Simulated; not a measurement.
# AlMgH₂ (quartet): PBE, BLYP, r2SCAN, B97M-V, PBE0, B3LYP over vertical spin and charge gaps, def2-QZVPP

How well do these functionals follow the top wave-function level for AlMgH₂ (quartet) over vertical spin and charge gaps?

Method: def2-QZVPP, all electrons in the functionals; program: unnamed code, Gaussian basis.

The runs, in order: PBE, BLYP, r2SCAN, B97M-V, PBE0, B3LYP, at charge 0, quartet; charge 0, doublet; charge 0, sextet; charge 1, triplet; charge 1, quintet.

**1. The system**

The geometry is a PBE0/def2-TZVP stationary point (not a proven minimum).

4 atoms, charge 0, spin multiplicity 4.

Atoms are counted from 1 here; the program's logs count them from 0.

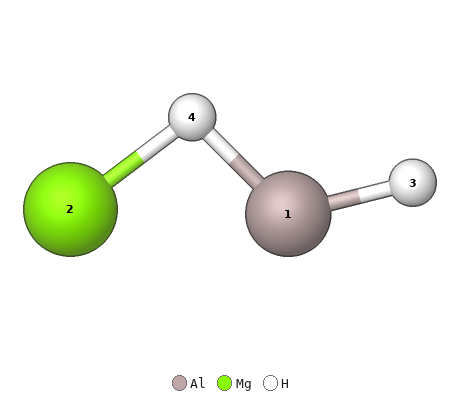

The geometry (aluminium light grey, magnesium green, hydrogen white); atoms are numbered from 1 in the order of the file.

No dispersion term is added; B97M-V holds VV10 nonlocal correlation. B3LYP takes the VWN-RPA correlation.

The geometry shown and the zero of energy belong to the point charge 0, quartet. The yardstick, UCCSD(T), and other wave-function levels (R restricted, U unrestricted, valence and pair active spaces) come from earlier runs.

**2. PBE, charge 0, quartet**

The input, in.yaml:

```yaml
crystal:
  periodic: [false, false, false]
  atoms:
    - {symbol: Al, position_ang: [0.000000, 0.056189, 1.220938]}
    - {symbol: Mg, position_ang: [0.000000, -0.001415, -1.471349]}
    - {symbol: H, position_ang: [0.000000, -0.327222, 2.759073]}
    - {symbol: H, position_ang: [0.000000, -1.142799, 0.037065]}
basis:
  gaussian: {orbitals: "def2-QZVPP.json"}
magnetization: {spin_polarized: true, initial_magnetization: 3}
hamiltonian: {xc: {name: PBE}}
output: {orbitals: {seedname: orbitals}}
```

Run with:

```console
dft run in.yaml --threads 1 --pin off --events-out ev --progress --plain --max-ram 2393MiB
```

What it wrote, cut to the lines that bear on the results:

```text
Functional definition: PBE
  name "PBE"
  cite "Perdew, Burke & Ernzerhof, Phys. Rev. Lett. 77, 3865 (1996) doi:10.1103/PhysRevLett.77.3865"
  parent pbe
[...]
850 factors; their error is unknown
[...]
mean field -12064.29345282 eV, -443.3546069194 hartree, gradient 2.6e-5 eV, S^2 3.751796; 0 other end points of the search recorded, 0 dependent functions left out
reference -12064.29350816 eV, -443.3546089529 hartree; 15, 12 occupied and 178, 181 virtual orbitals, 850 factors
Total energy: -12064.29350816 eV, -443.3546089529 hartree
```

It took 5.5 s on 1 thread of Arm Neoverse V2, shared host.

From the report: ⟨S²⟩ of the determinant 3.752 (pure quartet: 3.75).

**3. PBE, charge 0, doublet**

in.yaml, as its differences from that of step 2:

```diff
@@ -9,3 +9,3 @@
   gaussian: {orbitals: "def2-QZVPP.json"}
-magnetization: {spin_polarized: true, initial_magnetization: 3}
+magnetization: {spin_polarized: true, initial_magnetization: 1}
 hamiltonian: {xc: {name: PBE}}
```

Launched as before.

What it wrote, cut to the lines that bear on the results:

```text
Functional definition: PBE
  name "PBE"
  cite "Perdew, Burke & Ernzerhof, Phys. Rev. Lett. 77, 3865 (1996) doi:10.1103/PhysRevLett.77.3865"
  parent pbe
[...]
850 factors; their error is unknown
[...]
mean field -12064.95630401 eV, -443.3789662511 hartree, gradient 3.8e-6 eV, S^2 0.758005; 13 other end points of the search recorded, 0 dependent functions left out
reference -12064.95635296 eV, -443.3789680503 hartree; 14, 13 occupied and 179, 180 virtual orbitals, 850 factors
Total energy: -12064.95635296 eV, -443.3789680503 hartree
```

Wall time 42 s (1 thread of Arm Neoverse V2, shared host); peak memory 0.47 GiB.

From the report: ⟨S²⟩ of the determinant 0.758 (pure doublet: 0.75).

From charge 0, quartet: -0.663 eV.

**4. PBE, charge 0, sextet**

in.yaml, as its differences from that of step 3:

```diff
@@ -9,3 +9,3 @@
   gaussian: {orbitals: "def2-QZVPP.json"}
-magnetization: {spin_polarized: true, initial_magnetization: 1}
+magnetization: {spin_polarized: true, initial_magnetization: 5}
 hamiltonian: {xc: {name: PBE}}
```

Same command.

What it wrote, cut to the lines that bear on the results:

```text
Functional definition: PBE
  name "PBE"
  cite "Perdew, Burke & Ernzerhof, Phys. Rev. Lett. 77, 3865 (1996) doi:10.1103/PhysRevLett.77.3865"
  parent pbe
[...]
850 factors; their error is unknown
[...]
mean field -12057.90988382 eV, -443.1200150856 hartree, gradient 3.6e-6 eV, S^2 8.752395; 9 other end points of the search recorded, 0 dependent functions left out
reference -12057.90993670 eV, -443.1200170289 hartree; 16, 11 occupied and 177, 182 virtual orbitals, 850 factors
Total energy: -12057.90993670 eV, -443.1200170289 hartree
```

Wall time 33 s (1 thread of Arm Neoverse V2, shared host); peak memory 0.47 GiB.

From the report: ⟨S²⟩ of the determinant 8.752 (pure sextet: 8.75).

From charge 0, quartet: +6.384 eV.

**5. PBE, charge 1, triplet**

in.yaml, as its differences from that of step 4:

```diff
@@ -9,3 +9,4 @@
   gaussian: {orbitals: "def2-QZVPP.json"}
-magnetization: {spin_polarized: true, initial_magnetization: 5}
+total_charge: 1
+magnetization: {spin_polarized: true, initial_magnetization: 2}
 hamiltonian: {xc: {name: PBE}}
```

The command is unchanged.

What it wrote, cut to the lines that bear on the results:

```text
Functional definition: PBE
  name "PBE"
  cite "Perdew, Burke & Ernzerhof, Phys. Rev. Lett. 77, 3865 (1996) doi:10.1103/PhysRevLett.77.3865"
  parent pbe
[...]
850 factors; their error is unknown
[...]
mean field -12058.07459836 eV, -443.1260682333 hartree, gradient 2.5e-5 eV, S^2 2.001964; 4 other end points of the search recorded, 0 dependent functions left out
reference -12058.07465202 eV, -443.1260702050 hartree; 14, 12 occupied and 179, 181 virtual orbitals, 850 factors
Total energy: -12058.07465202 eV, -443.1260702050 hartree
```

Run time: 15 s. Hardware: 1 thread of Arm Neoverse V2, shared host; peak memory 0.37 GiB.

From the report: ⟨S²⟩ of the determinant 2.002 (pure triplet: 2.00).

From charge 0, quartet: +6.219 eV.

**6. PBE, charge 1, quintet**

in.yaml, as its differences from that of step 5:

```diff
@@ -10,3 +10,3 @@
 total_charge: 1
-magnetization: {spin_polarized: true, initial_magnetization: 2}
+magnetization: {spin_polarized: true, initial_magnetization: 4}
 hamiltonian: {xc: {name: PBE}}
```

The command is unchanged.

What it wrote, cut to the lines that bear on the results:

```text
Functional definition: PBE
  name "PBE"
  cite "Perdew, Burke & Ernzerhof, Phys. Rev. Lett. 77, 3865 (1996) doi:10.1103/PhysRevLett.77.3865"
  parent pbe
[...]
850 factors; their error is unknown
[...]
mean field -12053.41046373 eV, -442.9546644472 hartree, gradient 2.8e-5 eV, S^2 6.002714; 0 other end points of the search recorded, 0 dependent functions left out
reference -12053.41052364 eV, -442.9546666487 hartree; 15, 11 occupied and 178, 182 virtual orbitals, 850 factors
Total energy: -12053.41052364 eV, -442.9546666487 hartree
```

Wall time 6.5 s (1 thread of Arm Neoverse V2, shared host).

From the report: ⟨S²⟩ of the determinant 6.003 (pure quintet: 6.00).

From charge 0, quartet: +10.883 eV.

**7. BLYP, charge 0, quartet**

in.yaml, as its differences from that of step 6:

```diff
@@ -9,5 +9,3 @@
   gaussian: {orbitals: "def2-QZVPP.json"}
-total_charge: 1
-magnetization: {spin_polarized: true, initial_magnetization: 4}
-hamiltonian: {xc: {name: PBE}}
-output: {orbitals: {seedname: orbitals}}
+magnetization: {spin_polarized: true, initial_magnetization: 3}
+hamiltonian: {xc: {name: BLYP}}
```

Launched as before.

What it wrote, cut to the lines that bear on the results:

```text
Functional definition: BLYP
  name "BLYP"
  cite "Becke, Phys. Rev. A 38, 3098 (1988) doi:10.1103/PhysRevA.38.3098"
  cite "Lee, Yang & Parr, Phys. Rev. B 37, 785 (1988) doi:10.1103/PhysRevB.37.785"
[...]
850 factors; their error is unknown
[...]
mean field -12071.46703749 eV, -443.6182312935 hartree, gradient 3.2e-5 eV, S^2 3.751339; 0 other end points of the search recorded, 0 dependent functions left out
reference -12071.46733462 eV, -443.6182422130 hartree; 15, 12 occupied and 178, 181 virtual orbitals, 850 factors
Total energy: -12071.46733462 eV, -443.6182422130 hartree
```

Wall time 7 s (1 thread of Arm Neoverse V2, shared host).

From the report: ⟨S²⟩ of the determinant 3.751 (pure quartet: 3.75).

**8. BLYP, charge 0, doublet**

in.yaml, as its differences from that of step 7:

```diff
@@ -9,3 +9,3 @@
   gaussian: {orbitals: "def2-QZVPP.json"}
-magnetization: {spin_polarized: true, initial_magnetization: 3}
+magnetization: {spin_polarized: true, initial_magnetization: 1}
 hamiltonian: {xc: {name: BLYP}}
```

Same command.

What it wrote, cut to the lines that bear on the results:

```text
Functional definition: BLYP
  name "BLYP"
  cite "Becke, Phys. Rev. A 38, 3098 (1988) doi:10.1103/PhysRevA.38.3098"
  cite "Lee, Yang & Parr, Phys. Rev. B 37, 785 (1988) doi:10.1103/PhysRevB.37.785"
[...]
850 factors; their error is unknown
[...]
mean field -12072.38874412 eV, -443.6521033875 hartree, gradient 1.7e-5 eV, S^2 0.756468; 11 other end points of the search recorded, 0 dependent functions left out
reference -12072.38904425 eV, -443.6521144168 hartree; 14, 13 occupied and 179, 180 virtual orbitals, 850 factors
Total energy: -12072.38904425 eV, -443.6521144168 hartree
```

Run time: 38 s. Hardware: 1 thread of Arm Neoverse V2, shared host; peak memory 0.43 GiB.

From the report: ⟨S²⟩ of the determinant 0.756 (pure doublet: 0.75).

From charge 0, quartet: -0.922 eV.

**9. BLYP, charge 0, sextet**

in.yaml, as its differences from that of step 8:

```diff
@@ -9,3 +9,3 @@
   gaussian: {orbitals: "def2-QZVPP.json"}
-magnetization: {spin_polarized: true, initial_magnetization: 1}
+magnetization: {spin_polarized: true, initial_magnetization: 5}
 hamiltonian: {xc: {name: BLYP}}
```

The command is unchanged.

What it wrote, cut to the lines that bear on the results:

```text
Functional definition: BLYP
  name "BLYP"
  cite "Becke, Phys. Rev. A 38, 3098 (1988) doi:10.1103/PhysRevA.38.3098"
  cite "Lee, Yang & Parr, Phys. Rev. B 37, 785 (1988) doi:10.1103/PhysRevB.37.785"
[...]
850 factors; their error is unknown
[...]
mean field -12064.84636328 eV, -443.3749260041 hartree, gradient 5.9e-6 eV, S^2 8.753432; 8 other end points of the search recorded, 0 dependent functions left out
reference -12064.84666025 eV, -443.3749369175 hartree; 16, 11 occupied and 177, 182 virtual orbitals, 850 factors
Total energy: -12064.84666025 eV, -443.3749369175 hartree
```

Run time: 34 s. Hardware: 1 thread of Arm Neoverse V2, shared host; peak memory 0.46 GiB.

From the report: ⟨S²⟩ of the determinant 8.753 (pure sextet: 8.75).

From charge 0, quartet: +6.621 eV.

**10. BLYP, charge 1, triplet**

in.yaml, as its differences from that of step 9:

```diff
@@ -9,3 +9,4 @@
   gaussian: {orbitals: "def2-QZVPP.json"}
-magnetization: {spin_polarized: true, initial_magnetization: 5}
+total_charge: 1
+magnetization: {spin_polarized: true, initial_magnetization: 2}
 hamiltonian: {xc: {name: BLYP}}
```

Same command.

What it wrote, cut to the lines that bear on the results:

```text
Functional definition: BLYP
  name "BLYP"
  cite "Becke, Phys. Rev. A 38, 3098 (1988) doi:10.1103/PhysRevA.38.3098"
  cite "Lee, Yang & Parr, Phys. Rev. B 37, 785 (1988) doi:10.1103/PhysRevB.37.785"
[...]
850 factors; their error is unknown
[...]
mean field -12065.57676245 eV, -443.4017676782 hartree, gradient 2.2e-5 eV, S^2 2.002268; 4 other end points of the search recorded, 0 dependent functions left out
reference -12065.57708375 eV, -443.4017794861 hartree; 14, 12 occupied and 179, 181 virtual orbitals, 850 factors
Total energy: -12065.57708375 eV, -443.4017794861 hartree
```

Run time: 16 s. Hardware: 1 thread of Arm Neoverse V2, shared host; peak memory 0.37 GiB.

From the report: ⟨S²⟩ of the determinant 2.002 (pure triplet: 2.00).

From charge 0, quartet: +5.890 eV.

**11. BLYP, charge 1, quintet**

in.yaml, as its differences from that of step 10:

```diff
@@ -10,3 +10,3 @@
 total_charge: 1
-magnetization: {spin_polarized: true, initial_magnetization: 2}
+magnetization: {spin_polarized: true, initial_magnetization: 4}
 hamiltonian: {xc: {name: BLYP}}
```

Same command.

What it wrote, cut to the lines that bear on the results:

```text
Functional definition: BLYP
  name "BLYP"
  cite "Becke, Phys. Rev. A 38, 3098 (1988) doi:10.1103/PhysRevA.38.3098"
  cite "Lee, Yang & Parr, Phys. Rev. B 37, 785 (1988) doi:10.1103/PhysRevB.37.785"
[...]
850 factors; their error is unknown
[...]
mean field -12060.65983941 eV, -443.2210740896 hartree, gradient 3.2e-5 eV, S^2 6.003501; 0 other end points of the search recorded, 0 dependent functions left out
reference -12060.66016191 eV, -443.2210859412 hartree; 15, 11 occupied and 178, 182 virtual orbitals, 850 factors
Total energy: -12060.66016191 eV, -443.2210859412 hartree
```

Wall time 6.5 s (1 thread of Arm Neoverse V2, shared host).

From the report: ⟨S²⟩ of the determinant 6.004 (pure quintet: 6.00).

From charge 0, quartet: +10.807 eV.

**12. r2SCAN, charge 0, quartet**

in.yaml, as its differences from that of step 11:

```diff
@@ -9,4 +9,3 @@
   gaussian: {orbitals: "def2-QZVPP.json"}
-total_charge: 1
-magnetization: {spin_polarized: true, initial_magnetization: 4}
-hamiltonian: {xc: {name: BLYP}}
+magnetization: {spin_polarized: true, initial_magnetization: 3}
+hamiltonian: {xc: {name: r2SCAN}}
```

The command is unchanged.

What it wrote, cut to the lines that bear on the results:

```text
Functional definition: r2SCAN
  name "r2SCAN"
  cite "Furness, Kaplan, Ning, Perdew & Sun, J. Phys. Chem. Lett. 11, 8208 (2020) doi:10.1021/acs.jpclett.0c02405"
  cite "Furness, Kaplan, Ning, Perdew & Sun, J. Phys. Chem. Lett. 11, 9248 (2020) doi:10.1021/acs.jpclett.0c03077"
  parent r2scan
[...]
850 factors; their error is unknown
[...]
mean field -12070.14821287 eV, -443.5697653827 hartree, gradient 3.1e-5 eV, S^2 3.753703; 0 other end points of the search recorded, 0 dependent functions left out
reference -12070.14824239 eV, -443.5697664675 hartree; 15, 12 occupied and 178, 181 virtual orbitals, 850 factors
Total energy: -12070.14824239 eV, -443.5697664675 hartree
```

Wall time 12 s (1 thread of Arm Neoverse V2, shared host); peak memory 0.27 GiB.

From the report: ⟨S²⟩ of the determinant 3.754 (pure quartet: 3.75).

**13. r2SCAN, charge 0, doublet**

in.yaml, as its differences from that of step 12:

```diff
@@ -9,3 +9,3 @@
   gaussian: {orbitals: "def2-QZVPP.json"}
-magnetization: {spin_polarized: true, initial_magnetization: 3}
+magnetization: {spin_polarized: true, initial_magnetization: 1}
 hamiltonian: {xc: {name: r2SCAN}}
```

Launched as before.

What it wrote, cut to the lines that bear on the results:

```text
Functional definition: r2SCAN
  name "r2SCAN"
  cite "Furness, Kaplan, Ning, Perdew & Sun, J. Phys. Chem. Lett. 11, 8208 (2020) doi:10.1021/acs.jpclett.0c02405"
  cite "Furness, Kaplan, Ning, Perdew & Sun, J. Phys. Chem. Lett. 11, 9248 (2020) doi:10.1021/acs.jpclett.0c03077"
  parent r2scan
[...]
850 factors; their error is unknown
[...]
mean field -12070.61806400 eV, -443.5870320931 hartree, gradient 8.3e-6 eV, S^2 1.031888; 17 other end points of the search recorded, 0 dependent functions left out
reference -12070.61809485 eV, -443.5870332268 hartree; 14, 13 occupied and 179, 180 virtual orbitals, 850 factors
Total energy: -12070.61809485 eV, -443.5870332268 hartree
```

Run time: 2.4 min. Hardware: 1 thread of Arm Neoverse V2, shared host; peak memory 0.52 GiB.

From the report: ⟨S²⟩ of the determinant 1.032 (pure doublet: 0.75).

From charge 0, quartet: -0.470 eV.

**14. r2SCAN, charge 0, sextet**

in.yaml, as its differences from that of step 13:

```diff
@@ -9,3 +9,3 @@
   gaussian: {orbitals: "def2-QZVPP.json"}
-magnetization: {spin_polarized: true, initial_magnetization: 1}
+magnetization: {spin_polarized: true, initial_magnetization: 5}
 hamiltonian: {xc: {name: r2SCAN}}
```

The command is unchanged.

What it wrote, cut to the lines that bear on the results:

```text
Functional definition: r2SCAN
  name "r2SCAN"
  cite "Furness, Kaplan, Ning, Perdew & Sun, J. Phys. Chem. Lett. 11, 8208 (2020) doi:10.1021/acs.jpclett.0c02405"
  cite "Furness, Kaplan, Ning, Perdew & Sun, J. Phys. Chem. Lett. 11, 9248 (2020) doi:10.1021/acs.jpclett.0c03077"
  parent r2scan
[...]
850 factors; their error is unknown
[...]
mean field -12063.73614278 eV, -443.3341261532 hartree, gradient 1.3e-5 eV, S^2 8.755427; 7 other end points of the search recorded, 0 dependent functions left out
reference -12063.73617291 eV, -443.3341272604 hartree; 16, 11 occupied and 177, 182 virtual orbitals, 850 factors
Total energy: -12063.73617291 eV, -443.3341272604 hartree
```

Run time: 56 s. Hardware: 1 thread of Arm Neoverse V2, shared host; peak memory 0.48 GiB.

From the report: ⟨S²⟩ of the determinant 8.755 (pure sextet: 8.75).

From charge 0, quartet: +6.412 eV.

**15. r2SCAN, charge 1, triplet**

in.yaml, as its differences from that of step 14:

```diff
@@ -9,3 +9,4 @@
   gaussian: {orbitals: "def2-QZVPP.json"}
-magnetization: {spin_polarized: true, initial_magnetization: 5}
+total_charge: 1
+magnetization: {spin_polarized: true, initial_magnetization: 2}
 hamiltonian: {xc: {name: r2SCAN}}
```

The command is unchanged.

What it wrote, cut to the lines that bear on the results:

```text
Functional definition: r2SCAN
  name "r2SCAN"
  cite "Furness, Kaplan, Ning, Perdew & Sun, J. Phys. Chem. Lett. 11, 8208 (2020) doi:10.1021/acs.jpclett.0c02405"
  cite "Furness, Kaplan, Ning, Perdew & Sun, J. Phys. Chem. Lett. 11, 9248 (2020) doi:10.1021/acs.jpclett.0c03077"
  parent r2scan
[...]
850 factors; their error is unknown
[...]
mean field -12063.82990917 eV, -443.3375720043 hartree, gradient 1.2e-5 eV, S^2 2.004574; 4 other end points of the search recorded, 0 dependent functions left out
reference -12063.82992882 eV, -443.3375727264 hartree; 14, 12 occupied and 179, 181 virtual orbitals, 850 factors
Total energy: -12063.82992882 eV, -443.3375727264 hartree
```

It took 32 s on 1 thread of Arm Neoverse V2, shared host; peak memory 0.41 GiB.

From the report: ⟨S²⟩ of the determinant 2.005 (pure triplet: 2.00).

From charge 0, quartet: +6.318 eV.

**16. r2SCAN, charge 1, quintet**

in.yaml, as its differences from that of step 15:

```diff
@@ -10,3 +10,3 @@
 total_charge: 1
-magnetization: {spin_polarized: true, initial_magnetization: 2}
+magnetization: {spin_polarized: true, initial_magnetization: 4}
 hamiltonian: {xc: {name: r2SCAN}}
```

The command is unchanged.

What it wrote, cut to the lines that bear on the results:

```text
Functional definition: r2SCAN
  name "r2SCAN"
  cite "Furness, Kaplan, Ning, Perdew & Sun, J. Phys. Chem. Lett. 11, 8208 (2020) doi:10.1021/acs.jpclett.0c02405"
  cite "Furness, Kaplan, Ning, Perdew & Sun, J. Phys. Chem. Lett. 11, 9248 (2020) doi:10.1021/acs.jpclett.0c03077"
  parent r2scan
[...]
850 factors; their error is unknown
[...]
mean field -12059.23122265 eV, -443.1685733918 hartree, gradient 2.9e-5 eV, S^2 6.005073; 0 other end points of the search recorded, 0 dependent functions left out
reference -12059.23124549 eV, -443.1685742314 hartree; 15, 11 occupied and 178, 182 virtual orbitals, 850 factors
Total energy: -12059.23124549 eV, -443.1685742314 hartree
```

Wall time 13 s (1 thread of Arm Neoverse V2, shared host); peak memory 0.27 GiB.

From the report: ⟨S²⟩ of the determinant 6.005 (pure quintet: 6.00).

From charge 0, quartet: +10.917 eV.

**17. B97M-V, charge 0, quartet**

in.yaml, as its differences from that of step 16:

```diff
@@ -9,4 +9,3 @@
   gaussian: {orbitals: "def2-QZVPP.json"}
-total_charge: 1
-magnetization: {spin_polarized: true, initial_magnetization: 4}
-hamiltonian: {xc: {name: r2SCAN}}
+magnetization: {spin_polarized: true, initial_magnetization: 3}
+hamiltonian: {xc: {name: B97M-V}}
```

Launched as before.

What it wrote, cut to the lines that bear on the results:

```text
Functional definition: B97M-V
  name "B97M-V"
  cite "Mardirossian & Head-Gordon, J. Chem. Phys. 142, 074111 (2015) doi:10.1063/1.4907719"
  cite "Becke, J. Chem. Phys. 107, 8554 (1997) doi:10.1063/1.475007"
  cite "Vydrov & Van Voorhis, J. Chem. Phys. 133, 244103 (2010) doi:10.1063/1.3521275"
  # Of w^i u^j: cxij and so on, Table III.
[...]
  gx(w, u) = cx00 + cx01*u + cx02*u^2 + (cx10 + cx11*u)*w
[...]
  gos(w, u) = cos00 + cos01*u + cos03*u^3 + cos10*w + cos32*w^3*u^2
[...]
      + integral(e_c_pw_mod_opposite_spin*gos(b97_w_opposite, b97_u_opposite)) + vv10(b, c)
850 factors; their error is unknown
[...]
mean field -12068.67446515 eV, -443.5156061528 hartree, gradient 1.8e-5 eV, S^2 3.752865; 0 other end points of the search recorded, 0 dependent functions left out
reference -12068.67454142 eV, -443.5156089559 hartree; 15, 12 occupied and 178, 181 virtual orbitals, 850 factors
Total energy: -12068.67454142 eV, -443.5156089559 hartree
```

It took 23 s on 1 thread of Arm Neoverse V2, shared host; peak memory 0.47 GiB.

From the report: ⟨S²⟩ of the determinant 3.753 (pure quartet: 3.75).

**18. B97M-V, charge 0, doublet**

in.yaml, as its differences from that of step 17:

```diff
@@ -9,3 +9,3 @@
   gaussian: {orbitals: "def2-QZVPP.json"}
-magnetization: {spin_polarized: true, initial_magnetization: 3}
+magnetization: {spin_polarized: true, initial_magnetization: 1}
 hamiltonian: {xc: {name: B97M-V}}
```

Same command.

What it wrote, cut to the lines that bear on the results:

```text
Functional definition: B97M-V
  name "B97M-V"
  cite "Mardirossian & Head-Gordon, J. Chem. Phys. 142, 074111 (2015) doi:10.1063/1.4907719"
  cite "Becke, J. Chem. Phys. 107, 8554 (1997) doi:10.1063/1.475007"
  cite "Vydrov & Van Voorhis, J. Chem. Phys. 133, 244103 (2010) doi:10.1063/1.3521275"
  # Of w^i u^j: cxij and so on, Table III.
[...]
  gx(w, u) = cx00 + cx01*u + cx02*u^2 + (cx10 + cx11*u)*w
[...]
  gos(w, u) = cos00 + cos01*u + cos03*u^3 + cos10*w + cos32*w^3*u^2
[...]
      + integral(e_c_pw_mod_opposite_spin*gos(b97_w_opposite, b97_u_opposite)) + vv10(b, c)
850 factors; their error is unknown
[...]
mean field -12069.57210334 eV, -443.5485937478 hartree, gradient 9.8e-6 eV, S^2 0.754085; 11 other end points of the search recorded, 0 dependent functions left out
reference -12069.57217470 eV, -443.5485963705 hartree; 14, 13 occupied and 179, 180 virtual orbitals, 850 factors
Total energy: -12069.57217470 eV, -443.5485963705 hartree
```

Wall time 2.2 min (1 thread of Arm Neoverse V2, shared host); peak memory 0.56 GiB.

From the report: ⟨S²⟩ of the determinant 0.754 (pure doublet: 0.75).

From charge 0, quartet: -0.898 eV.

(Continued in part 2 of 2.)
